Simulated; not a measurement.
# CsNiCl3: which magnetic order is lowest

Wanted: the moments of CsNiCl3 and the energy of each order that was tried.

Program: an electronic-structure code. Level of theory: PBEsol with U = 6 eV on Ni d; plane-wave spin-polarised DFT, collinear, default PAW files, self-consistent single point. Results are calculated unless marked as measured.

## Step 1: The structure

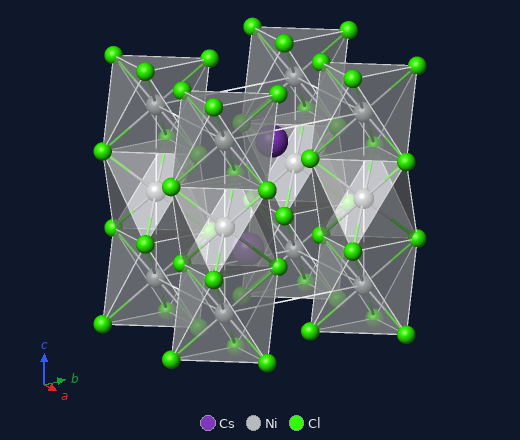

The starting structure, seen slightly off an axis (caesium purple, nickel light grey, chlorine green). Some periodic images of atoms are drawn too.

## Step 2: Order 1, typed as ferro ++

A self-consistent run from these starting moments shows which magnetic state they lead to.

All moments start parallel, the simplest order.

The input, input.yaml:

```yaml
crystal:
  lattice:
    - [7.1185, 0.0, 0.0]
    - [-3.55925, 6.1648018368, 0.0]
    - [0.0, 0.0, 5.9085]
  atoms:
    - { symbol: Cs, position: [0.3333333333, 0.6666666667, 0.75] }
    - { symbol: Cs, position: [0.6666666667, 0.3333333333, 0.25] }
    - { symbol: Ni, position: [0.0, 0.0, 0.0], spin: 2.0 }
    - { symbol: Ni, position: [0.0, 0.0, 0.5], spin: 2.0 }
    - { symbol: Cl, position: [0.15432, 0.30864, 0.25] }
    - { symbol: Cl, position: [0.84568, 0.15432, 0.75] }
    - { symbol: Cl, position: [0.69136, 0.84568, 0.25] }
    - { symbol: Cl, position: [0.84568, 0.69136, 0.75] }
    - { symbol: Cl, position: [0.15432, 0.84568, 0.25] }
    - { symbol: Cl, position: [0.30864, 0.15432, 0.75] }
magnetization:
  spin_polarized: true
kpoints:
  mp_grid: { grid: [6, 6, 6] }
hamiltonian:
  xc: pbesol
  hubbard: { sites: [{ species: Ni, l: d, u_eff: 6.0 }] }
scf:
  occupations: { method: fermi_dirac, width: 0.05 }
checkpoint:
  write: ground.run
  compress: false
  write_wavefunctions: false
  write_every: 100000
```

Started as:

```
> dft run input.yaml --threads 8 --pin off --max-ram 16384MiB --backend cpu --events-out ev --progress --plain --runs-dir out
```

Then come: order 2, typed as antiferro +−; start 3: antiferro q=(0,0,1/2) +−+−; order 4, typed as ferro ++; ranking; against a Heisenberg model. Settings of the main run: cutoff 420 eV, 6×6×6 k-mesh, Fermi-Dirac occupations, smearing width 0.05 eV, start orbitals atoms.

Q: Predict the largest site moment in that state and next state.

Opposed moments of equal size cancel, so the cell has no net moment. Symmetry leaves 3 kinds of site among the 10 atoms, and equivalent atoms carry values of equal size. Of the runs that finished, the antiferromagnetic state from the start «antiferro +−» lies lowest, with moments up to 1.65 μB, 2.2 meV a magnetic atom below the next, another antiferromagnetic state.

```
lowest state found                : antiferromagnetic (started as antiferro +−)
largest site moment in that state : 1.65 μB
net moment a cell in that state   : 0 μB
next state                        : antiferromagnetic, 2.20 meV a magnetic atom higher
```

The moments on Ni change by no more than 1 % between the orders, so they keep their size. A coupling run on the lowest state with moments reads a negative rotation (-0.98 meV a cell at q = (0.33, 0.33, 0.00) of its cell, a point of a coarse mesh), so another order, collinear or not, may lie lower; for orders in the ranking the self-consistent energies outweigh this reading. The couplings rank the orders as the self-consistent runs do; the largest miss is 0.757 meV, on an order at 4.17 meV.

Measured cost of this study's runs, whether or not they are used above (PBEsol+U, spin-polarised, CsNiCl3, cutoff 420 eV), all on 8 threads of Arm Neoverse N1, shared host:

| run | atoms | k-mesh | runs | wall time |
| --- | --- | --- | --- | --- |
| SCF | 10 | 6×6×6 | 3 | 27 to 77 s each |
| SCF | 20 | 6×6×3 | 1 | 34 s |
| SCF, exchange couplings and bands, from a saved state | 10 | 6×6×6 | 1 | 8.6 min |

Each time is that of one step. Some steps read the files of earlier runs, which need not all be listed here.

[Logs and program files are shortened in this print: banners, set-up blocks, solver, clock and traceback lines can be left out without a mark of their own.]

[Logs are printed without paths, hosts, clocks, repeated set-up lines and the standing remarks that a program may print on its own settings, such as how far it seeks lower states.]

[Hosts, paths, dates, database ids (printed as entryN), source tags and the programs' standing remarks are cut or masked in the printed files.]

[Where a cell is said to come from a database of computed structures, the database is the Materials Project.]
